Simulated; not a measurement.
System: Pt (slab), 8 atoms in the cell.

```cif
data_structure
_symmetry_space_group_name_H-M 'P 1'
_symmetry_Int_Tables_number 1
_cell_length_a 4.0626
_cell_length_b 4.0626
_cell_length_c 30.5766
_cell_angle_alpha 90.000
_cell_angle_beta 90.000
_cell_angle_gamma 90.000
_cell_volume 504.66
loop_
_atom_site_label
_atom_site_type_symbol
_atom_site_fract_x
_atom_site_fract_y
_atom_site_fract_z
_atom_site_occupancy
Pt1 Pt 0.50000 0.50000 0.56347 1
Pt2 Pt 0.00000 0.00000 0.56457 1
Pt3 Pt 0.00000 0.50000 0.62646 1
Pt4 Pt 0.50000 0.00000 0.62608 1
Pt5 Pt 0.50000 0.50000 0.68885 1
Pt6 Pt 0.00000 0.00000 0.68765 1
Pt7 Pt 0.00000 0.50000 0.74870 1
Pt8 Pt 0.50000 0.00000 0.74873 1
```

Computed with an electronic-structure code: DFT PBE, scalar-relativistic, plane waves, PAW, no spin polarisation, 9×9×1 k mesh, 420 eV cutoff.

What does the potential across the slab give for the work function?

The work function is 5.61 eV, the same on both faces. The two vacuum levels agree, so the slab has no net dipole along its normal. The outermost atoms are 5.7 Å apart, which leaves 24.9 Å of vacuum in a cell 30.6 Å high.

The atoms aren't at rest in this cell (largest force 0.5 eV/Å), so the relaxed material can differ. Spin-orbit coupling is left out, which matters for Pt.

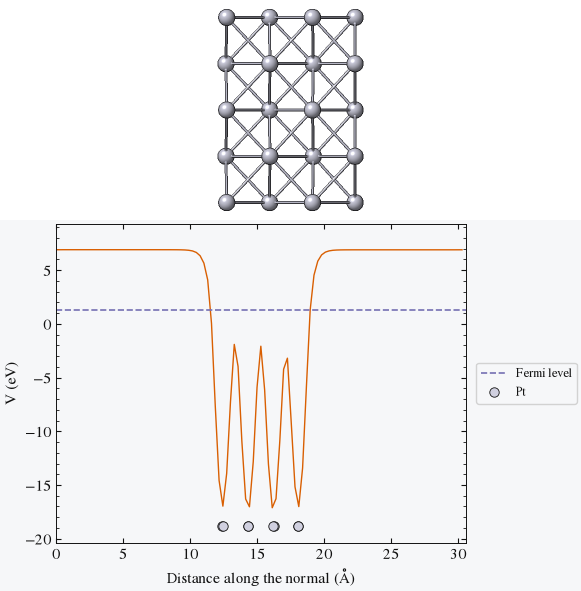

Plane-averaged electrostatic potential energy of an electron across the slab; circles at the bottom mark the heights of the atoms. The structure is drawn too.

Timing: the PBE single point behind this (8 atoms in its input) took 68 s of wall time on 4 threads of Intel Xeon at 2.5 GHz (Skylake/Cascade Lake), with a peak memory of 1.6 GiB. Launch command: `dft run input.yaml --threads 4 --pin off --max-ram 10240MiB --backend cpu --events-out ev --progress --plain --runs-dir out`. The host was shared, so the time is rough. The program was a development build.
